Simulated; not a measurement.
Run report: SiC, phonon calculation (part 1 of 2)

The run: phonon calculation of SiC (F-43m, 2 atoms in the cell). Method and program: DFT, r2SCAN, all-electron LAPW, scalar-relativistic; harmonic phonons by finite displacements, no spin polarisation.

The structure derives from an entry of the Crystallography Open Database. It belongs to a series of runs on one base structure; here: volume scaled by 0.985. Figures and captions count atoms from 1; the log counts them from 0 in places.

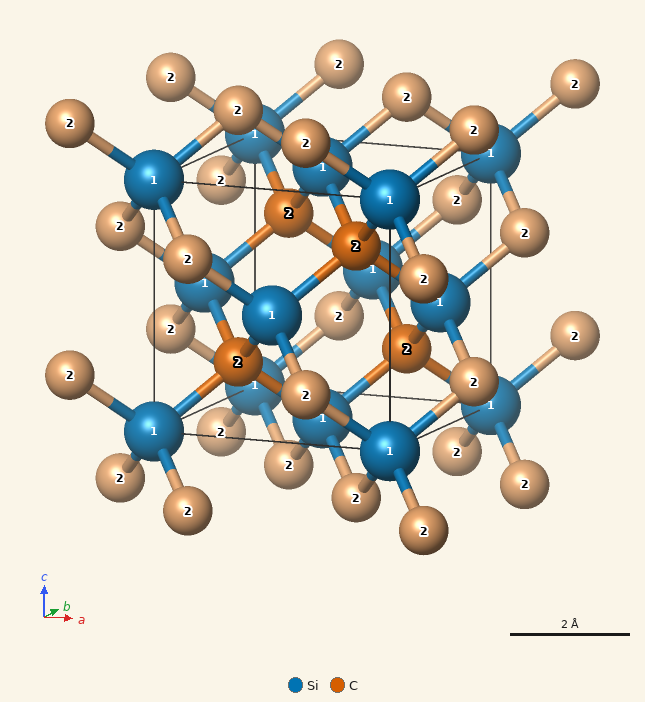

Fig. 1: The structure as given in the input (ball-and-stick view of the cell 4 times as large as that of the calculation, set on its symmetry axes, seen slightly off an axis; neighbours outside the cell are drawn fainter; atoms are numbered from 1 in the order of the input). Near neighbours in the crystal (not all of them lie inside the picture): Si has 4 C at 1.88 Å; C has 4 Si at 1.88 Å.

Input
```yaml
crystal:
  lattice:
    - [0.0, 2.16722516262, 2.16722516262]
    - [2.16722516262, 0.0, 2.16722516262]
    - [2.16722516262, 2.16722516262, 0.0]
  atoms:
    - { symbol: Si, position: [0.0, 0.0, 0.0] }
    - { symbol: C, position: [0.75, 0.75, 0.75] }
kpoints:
  mp_grid: { grid: [8, 8, 8] }
scf:
  occupations: { method: fixed }
hamiltonian:
  xc: r2scan
  pseudopotentials: { kind: all_electron, lapw: { basis_error: 0.0005 } }
phonons:
  qmesh: [2, 2, 2]
  qpath:
    path:
      - [0.0, 0.0, 0.0]
      - [-0.5, -0.5, 0.0]
      - [-0.375, -0.375, 0.25]
      - [-0.375, 0.0, 0.375]
      - [0.0, 0.0, 0.0]
      - [0.0, 0.0, 0.5]
      - [-0.5, -0.25, 0.25]
      - [-0.5, -0.5, 0.0]
    npoints: 6
  temperatures: { t_min: 0, t_max: 1000, t_step: 100 }
```

Machine: 2 threads of Arm Neoverse V2, 24 GiB of memory available, shared host.

Run as:
```bash
dft run input.yaml --threads 2 --pin off --max-ram 5120MiB --backend cpu --events-out ev --progress --plain --runs-dir out
```

Output
```
LAPW: plane waves up to 10.390 Å⁻¹, error target 5.0e-4 eV per atom; small_component_spin mean_spin; C in spheres of 0.848 Å, 6 of its electrons in bands, Dirac shells []; Si in spheres of 0.973 Å, 12 of its electrons in bands, Dirac shells [] (how accurate: hamiltonian.pseudopotentials.lapw.basis_error, Limitations)
Engine: dft, aarch64-unknown-linux-gnu
Pseudopotentials: kind: all_electron
Pseudopotential: Si, LAPW, valence charge 12, lapw/all_electron/scalar/gaussian/Si, Koelling and Harmon's equation, gaussian nucleus
Pseudopotential: C, LAPW, valence charge 6, lapw/all_electron/scalar/gaussian/C, Koelling and Harmon's equation, gaussian nucleus
Functional definition: r2SCAN
  parameter k0 = 0.174
  parameter k1 = 0.065
  parameter a1 = 4.9479
  exchange = r2scan_x(k0 = k0, k1 = k1, a1 = a1)
  correlation = r2scan_c
davidson cushion auto → on  (no smearing: the cushion is to keep the highest requested band from converging to the state above it; pin scf.eigensolver.cushion to override)
Crystal: 4 atoms, lattice volume = 40.717 Å³
Basis set: ecut = 411.2835387667363 eV, 775 PW (Γ), FFT grids on a1, a2, −a1+a2+a3, exchange–correlation at level 3
Bands: 22, of which v1, the nominal top of the filled ones, is band 18 counted from 1 (17 counted from 0)
Symmetry: 16 space group operations
k-points: 39 of 256 (time reversal used)
Non-local potential: Si, projectors of the file, none
Non-local potential: C, projectors of the file, none
Initial density: superposition of atomic densities (chi_scale 0.1, normalization cell, long waves kept (reshape's long-wave potential 0.00 eV rms))
Initial wavefunctions: plane waves of lowest kinetic energy (no species holds an atomic orbital)
Functional: x = r2scan, c = r2scan; τ floored in thin density (d = 2e-4 eV/Å³)
iter 1 solved again at ethr=2.63e-2 eV; its pass at ethr=1.00e-1 eV (dr2=9.47e0 eV) is discarded
SCF iter   1: F=—  HF=-17870.598645 eV  |F-HF|=—  |Δ(HF+E_count)|=         —  Δρ=1.40e-1  dr2=9.48e0  dr2_τ=8.55e-1  ethr=2.63e-2  ⟨swp⟩=2.0  Hψ=5990  notcnv=0
preconditioner: auto → none  [insulator: Δε(μ)=3.453 eV  Ē_g=13.790 eV  n_scr=14 (ndim 8)  ℏωp=23.3 eV  f_vac=0.000  ε∞_Penn≈3.8]
iter 2 solved again at ethr=6.27e-4 eV; its pass at ethr=2.63e-2 eV (dr2=2.26e-1 eV) is discarded
SCF iter   2: F=—  HF=-17867.675613 eV  |F-HF|=—  |Δ(HF+E_count)|=    2.92e0  Δρ=3.32e-2  dr2=2.26e-1  dr2_τ=3.33e-1  ethr=6.27e-4  ⟨swp⟩=2.2  Hψ=4564  notcnv=0
SCF iter   3: F=—  HF=-17867.711764 eV  |F-HF|=—  |Δ(HF+E_count)|=         —  Δρ=1.72e-2  dr2=7.03e-2  dr2_τ=2.56e-2  ethr=6.27e-4  ⟨swp⟩=2.5  Hψ=2331  notcnv=0
the basis was enlarged: its passes take 3.4 MiB over the memory plan, 2 of 2 planned eigensolver slots
SCF iter   4: F=—  HF=-17867.757613 eV  |F-HF|=—  |Δ(HF+E_count)|=   4.58e-2  Δρ=2.07e-3  dr2=1.16e-3  dr2_τ=8.11e-4  ethr=1.95e-4  ⟨swp⟩=3.0  Hψ=2481  notcnv=0
SCF iter   5: F=—  HF=-17867.758657 eV  |F-HF|=—  |Δ(HF+E_count)|=   1.04e-3  Δρ=2.61e-4  dr2=1.74e-5  dr2_τ=2.94e-6  ethr=3.21e-6  ⟨swp⟩=3.2  Hψ=2710  notcnv=0
SCF iter   6: F=—  HF=-17867.758695 eV  |F-HF|=—  |Δ(HF+E_count)|=   3.78e-5  Δρ=3.56e-5  dr2=2.30e-7  dr2_τ=1.85e-7  ethr=4.84e-8  ⟨swp⟩=3.4  Hψ=2788  notcnv=0
SCF iter   7: F=—  HF=-17867.758695 eV  |F-HF|=—  |Δ(HF+E_count)|=   3.59e-7  Δρ=2.60e-6  dr2=2.04e-9  dr2_τ=8.38e-10  ethr=6.40e-10  ⟨swp⟩=3.5  Hψ=2796  notcnv=0
SCF iter   8: F=-17867.758695 eV  HF=-17867.758695 eV  |F-HF|=0.00e0  |Δ(HF+E_count)|=   6.92e-9  Δρ=2.91e-7  dr2=2.72e-11  dr2_τ=2.57e-11  ethr=5.67e-12  ⟨swp⟩=3.5  Hψ=2802  notcnv=0
SCF 1 converged in 8 iterations: F = -17867.758695 eV  dr2 = 2.72e-11
Initial density: handed on by an earlier stage of this run
Initial wavefunctions: those handed on with the density
iter 1 solved again at ethr=1.00e-12 eV; its pass at ethr=1.00e-1 eV (dr2=2.71e-11 eV) is discarded
SCF iter   1: F=—  HF=-17867.758695 eV  |F-HF|=—  |Δ(HF+E_count)|=         —  Δρ=2.91e-7  dr2=2.72e-11  dr2_τ=2.58e-11  ethr=2.79e-12 (applied; sched 1.00e-12)  ⟨swp⟩=2.0  Hψ=3354  notcnv=0
preconditioner: auto → none  [insulator: Δε(μ)=1.712 eV  Ē_g=12.971 eV  n_scr=14 (ndim 8)  ℏωp=23.3 eV  f_vac=0.000  ε∞_Penn≈4.2]
SCF iter   2: F=-17867.758695 eV  HF=-17867.758695 eV  |F-HF|=1.82e-11  |Δ(HF+E_count)|=   9.17e-8  Δρ=1.07e-7  dr2=2.17e-12  dr2_τ=7.09e-13  ethr=3.36e-12 (applied; sched 1.00e-12)  ⟨swp⟩=2.0  Hψ=2301  notcnv=0
SCF 2 converged in 2 iterations: F = -17867.758695 eV  dr2 = 2.17e-12
Symmetry: 1 space group operations
k-points: 132 of 256 (time reversal used)
Initial wavefunctions: plane waves of lowest kinetic energy (no species holds an atomic orbital; no wavefunctions were taken with the density)
iter 1 solved again at ethr=1.02e-6 eV; its pass at ethr=1.00e-1 eV (dr2=3.67e-4 eV) is discarded
SCF iter   1: F=—  HF=-17867.757495 eV  |F-HF|=—  |Δ(HF+E_count)|=         —  Δρ=1.04e-3  dr2=3.58e-4  dr2_τ=3.06e-5  ethr=1.02e-6  ⟨swp⟩=5.4  Hψ=25796  notcnv=0
preconditioner: auto → none  [insulator: Δε(μ)=1.656 eV  Ē_g=12.971 eV  n_scr=14 (ndim 8)  ℏωp=23.3 eV  f_vac=0.000  ε∞_Penn≈4.2]
SCF iter   2: F=—  HF=-17867.757437 eV  |F-HF|=—  |Δ(HF+E_count)|=   5.76e-5  Δρ=3.97e-4  dr2=4.14e-5  dr2_τ=1.85e-6  ethr=9.95e-7  ⟨swp⟩=3.0  Hψ=9103  notcnv=0
SCF iter   3: F=—  HF=-17867.757450 eV  |F-HF|=—  |Δ(HF+E_count)|=   1.26e-5  Δρ=1.88e-4  dr2=1.14e-5  dr2_τ=1.28e-6  ethr=1.15e-7  ⟨swp⟩=3.0  Hψ=9372  notcnv=0
iter 4 solved again at ethr=1.63e-9 eV; its pass at ethr=3.18e-8 eV (dr2=5.88e-7 eV) is discarded
SCF iter   4: F=—  HF=-17867.757452 eV  |F-HF|=—  |Δ(HF+E_count)|=   2.06e-6  Δρ=5.63e-5  dr2=5.89e-7  dr2_τ=2.18e-8  ethr=1.63e-9  ⟨swp⟩=2.0  Hψ=15595  notcnv=0
SCF iter   5: F=—  HF=-17867.757453 eV  |F-HF|=—  |Δ(HF+E_count)|=   9.14e-7  Δρ=7.17e-6  dr2=1.11e-8  dr2_τ=2.78e-10  ethr=1.63e-9  ⟨swp⟩=3.0  Hψ=9371  notcnv=0
SCF iter   6: F=-17867.757453 eV  HF=-17867.757453 eV  |F-HF|=6.80e-10  |Δ(HF+E_count)|=   2.27e-8  Δρ=1.11e-6  dr2=2.94e-10  dr2_τ=2.92e-11  ethr=3.07e-11  ⟨swp⟩=3.3  Hψ=9423  notcnv=0
SCF 3 converged in 6 iterations: F = -17867.757453 eV  dr2 = 2.94e-10
iter 1 solved again at ethr=3.03e-6 eV; its pass at ethr=1.00e-1 eV (dr2=1.09e-3 eV) is discarded
SCF iter   1: F=—  HF=-17867.757923 eV  |F-HF|=—  |Δ(HF+E_count)|=         —  Δρ=1.42e-3  dr2=1.08e-3  dr2_τ=3.33e-5  ethr=3.03e-6  ⟨swp⟩=5.1  Hψ=25065  notcnv=0
preconditioner: auto → none  [insulator: Δε(μ)=1.684 eV  Ē_g=12.971 eV  n_scr=14 (ndim 8)  ℏωp=23.3 eV  f_vac=0.000  ε∞_Penn≈4.2]
iter 2 solved again at ethr=2.05e-7 eV; its pass at ethr=3.00e-6 eV (dr2=7.40e-5 eV) is discarded
SCF iter   2: F=—  HF=-17867.757538 eV  |F-HF|=—  |Δ(HF+E_count)|=   3.86e-4  Δρ=4.41e-4  dr2=7.41e-5  dr2_τ=3.08e-6  ethr=2.05e-7  ⟨swp⟩=2.0  Hψ=15670  notcnv=0
SCF iter   3: F=—  HF=-17867.757527 eV  |F-HF|=—  |Δ(HF+E_count)|=   1.06e-5  Δρ=1.76e-4  dr2=9.41e-6  dr2_τ=1.06e-6  ethr=2.05e-7  ⟨swp⟩=3.0  Hψ=9162  notcnv=0
SCF iter   4: F=—  HF=-17867.757527 eV  |F-HF|=—  |Δ(HF+E_count)|=   3.80e-7  Δρ=6.48e-5  dr2=7.47e-7  dr2_τ=2.68e-8  ethr=2.61e-8  ⟨swp⟩=3.0  Hψ=8916  notcnv=0
SCF iter   5: F=—  HF=-17867.757528 eV  |F-HF|=—  |Δ(HF+E_count)|=   5.56e-7  Δρ=8.05e-6  dr2=1.35e-8  dr2_τ=7.31e-10  ethr=2.08e-9  ⟨swp⟩=3.0  Hψ=8948  notcnv=0
SCF iter   6: F=—  HF=-17867.757528 eV  |F-HF|=—  |Δ(HF+E_count)|=   1.49e-8  Δρ=1.98e-6  dr2=1.87e-9  dr2_τ=2.71e-10  ethr=3.75e-11  ⟨swp⟩=3.0  Hψ=9375  notcnv=0
SCF iter   7: F=-17867.757528 eV  HF=-17867.757528 eV  |F-HF|=2.55e-11  |Δ(HF+E_count)|=  1.09e-11  Δρ=8.34e-7  dr2=2.72e-10  dr2_τ=4.10e-11  ethr=5.19e-12  ⟨swp⟩=3.0  Hψ=9376  notcnv=0
SCF 4 converged in 7 iterations: F = -17867.757528 eV  dr2 = 2.72e-10
Basis set: ecut = 411.2835387667363 eV, 779 PW (Γ), FFT grids on a1, a2, −a2+a3, exchange–correlation at level 3
Symmetry: 12 space group operations
k-points: 35 of 256 (time reversal used)
iter 1 solved again at ethr=2.63e-2 eV; its pass at ethr=1.00e-1 eV (dr2=9.47e0 eV) is discarded
SCF iter   1: F=—  HF=-17870.598648 eV  |F-HF|=—  |Δ(HF+E_count)|=         —  Δρ=1.40e-1  dr2=9.48e0  dr2_τ=8.55e-1  ethr=2.63e-2  ⟨swp⟩=2.0  Hψ=5375  notcnv=0
preconditioner: auto → none  [insulator: Δε(μ)=3.453 eV  Ē_g=13.789 eV  n_scr=16 (ndim 8)  ℏωp=23.3 eV  f_vac=0.000  ε∞_Penn≈3.8]
iter 2 solved again at ethr=6.27e-4 eV; its pass at ethr=2.63e-2 eV (dr2=2.26e-1 eV) is discarded
SCF iter   2: F=—  HF=-17867.675596 eV  |F-HF|=—  |Δ(HF+E_count)|=    2.92e0  Δρ=3.32e-2  dr2=2.26e-1  dr2_τ=3.33e-1  ethr=6.27e-4  ⟨swp⟩=2.1  Hψ=4092  notcnv=0
SCF iter   3: F=—  HF=-17867.711766 eV  |F-HF|=—  |Δ(HF+E_count)|=         —  Δρ=1.72e-2  dr2=7.03e-2  dr2_τ=2.56e-2  ethr=6.27e-4  ⟨swp⟩=2.4  Hψ=2089  notcnv=0
the basis was enlarged: its passes take 3.4 MiB over the memory plan, 2 of 2 planned eigensolver slots
SCF iter   4: F=—  HF=-17867.757609 eV  |F-HF|=—  |Δ(HF+E_count)|=   4.58e-2  Δρ=2.08e-3  dr2=1.16e-3  dr2_τ=8.10e-4  ethr=1.95e-4  ⟨swp⟩=3.0  Hψ=2231  notcnv=0
SCF iter   5: F=—  HF=-17867.758657 eV  |F-HF|=—  |Δ(HF+E_count)|=   1.05e-3  Δρ=2.60e-4  dr2=1.73e-5  dr2_τ=2.89e-6  ethr=3.22e-6  ⟨swp⟩=3.3  Hψ=2427  notcnv=0
SCF iter   6: F=—  HF=-17867.758695 eV  |F-HF|=—  |Δ(HF+E_count)|=   3.79e-5  Δρ=3.55e-5  dr2=2.28e-7  dr2_τ=1.85e-7  ethr=4.81e-8  ⟨swp⟩=3.4  Hψ=2499  notcnv=0
SCF iter   7: F=—  HF=-17867.758695 eV  |F-HF|=—  |Δ(HF+E_count)|=   3.56e-7  Δρ=2.60e-6  dr2=2.05e-9  dr2_τ=8.23e-10  ethr=6.34e-10  ⟨swp⟩=3.5  Hψ=2508  notcnv=0
SCF iter   8: F=-17867.758695 eV  HF=-17867.758695 eV  |F-HF|=2.55e-11  |Δ(HF+E_count)|=   6.84e-9  Δρ=2.92e-7  dr2=2.74e-11  dr2_τ=2.59e-11  ethr=5.68e-12  ⟨swp⟩=3.4  Hψ=2502  notcnv=0
SCF 5 converged in 8 iterations: F = -17867.758695 eV  dr2 = 2.74e-11
Symmetry: 2 space group operations
k-points: 78 of 256 (time reversal used)
iter 1 solved again at ethr=1.01e-6 eV; its pass at ethr=1.00e-1 eV (dr2=3.63e-4 eV) is discarded
SCF iter   1: F=—  HF=-17867.757523 eV  |F-HF|=—  |Δ(HF+E_count)|=         —  Δρ=1.03e-3  dr2=3.48e-4  dr2_τ=2.64e-5  ethr=1.01e-6  ⟨swp⟩=5.3  Hψ=15240  notcnv=0
preconditioner: auto → none  [insulator: Δε(μ)=1.683 eV  Ē_g=12.973 eV  n_scr=16 (ndim 8)  ℏωp=23.3 eV  f_vac=0.000  ε∞_Penn≈4.2]
SCF iter   2: F=—  HF=-17867.757470 eV  |F-HF|=—  |Δ(HF+E_count)|=   5.26e-5  Δρ=4.05e-4  dr2=5.03e-5  dr2_τ=2.45e-6  ethr=9.67e-7  ⟨swp⟩=3.0  Hψ=5281  notcnv=0
SCF iter   3: F=—  HF=-17867.757483 eV  |F-HF|=—  |Δ(HF+E_count)|=   1.27e-5  Δρ=1.86e-4  dr2=1.78e-5  dr2_τ=1.14e-6  ethr=1.40e-7  ⟨swp⟩=3.2  Hψ=5552  notcnv=0
iter 4 solved again at ethr=1.96e-9 eV; its pass at ethr=4.95e-8 eV (dr2=7.07e-7 eV) is discarded
SCF iter   4: F=—  HF=-17867.757482 eV  |F-HF|=—  |Δ(HF+E_count)|=   1.88e-7  Δρ=5.85e-5  dr2=7.08e-7  dr2_τ=1.71e-8  ethr=1.96e-9  ⟨swp⟩=2.1  Hψ=9095  notcnv=0
SCF iter   5: F=—  HF=-17867.757483 eV  |F-HF|=—  |Δ(HF+E_count)|=   9.40e-7  Δρ=7.19e-6  dr2=2.18e-8  dr2_τ=2.15e-9  ethr=1.96e-9  ⟨swp⟩=3.0  Hψ=5536  notcnv=0
SCF iter   6: F=—  HF=-17867.757483 eV  |F-HF|=—  |Δ(HF+E_count)|=   1.10e-8  Δρ=2.64e-6  dr2=3.86e-9  dr2_τ=3.98e-10  ethr=6.06e-11  ⟨swp⟩=3.6  Hψ=5599  notcnv=0
SCF iter   7: F=-17867.757483 eV  HF=-17867.757483 eV  |F-HF|=2.33e-10  |Δ(HF+E_count)|=  6.98e-10  Δρ=6.67e-7  dr2=1.26e-10  dr2_τ=1.26e-11  ethr=1.07e-11  ⟨swp⟩=3.1  Hψ=5542  notcnv=0
SCF 6 converged in 7 iterations: F = -17867.757483 eV  dr2 = 1.26e-10
iter 1 solved again at ethr=9.77e-7 eV; its pass at ethr=1.00e-1 eV (dr2=3.52e-4 eV) is discarded
```

The r2SCAN phonon run behind this needed 3.3 min of wall time on 2 threads of Arm Neoverse V2. The machine was shared with other jobs. The program was a development build.
